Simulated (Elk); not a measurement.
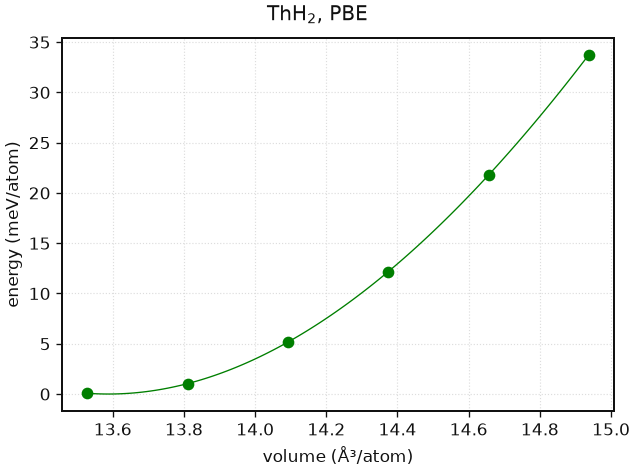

The picture above shows the energy against volume for ThH₂, space group I4/mmm (No. 139).

Structure:
```xyz
3
Lattice="-2.0500 2.0500 2.5150 2.0500 -2.0500 2.5150 2.0500 2.0500 -2.5150" Properties=species:S:1:pos:R:3 pbc="T T T"
Th    0.0000    0.0000    0.0000
H     2.0500    0.0000    1.2575
H     0.0000    2.0500    1.2575
```

Computed with Elk 11.2.3 (patched build): all-electron LAPW DFT, no spin polarisation; energies at scaled volumes of the given cell, shape and fractions fixed, counted from the fit's minimum, third-order Birch-Murnaghan fit. Level: PBE.

- k mesh: 9×9×9
- occupations: Fermi–Dirac
- smearing width: 0.05 eV
- potentials: APW+lo converged
- program settings: rgkmax 10

What equilibrium volume and bulk modulus follow from the curve?

A third-order Birch–Murnaghan fit gives V0 = 13.59 Å³/atom, B0 = 93.8 GPa and B′ = 3.8.

Note: spin-orbit coupling left out, heavy elements; shape and atomic fractions are frozen while scaling, which makes layered, chain and framework solids too stiff.

Run time: the PBE equation of state behind this (3 atoms in its input) took 16 min of wall time on 4 threads of AMD EPYC 7R43 (Zen 3). The host was shared, so the time is rough.
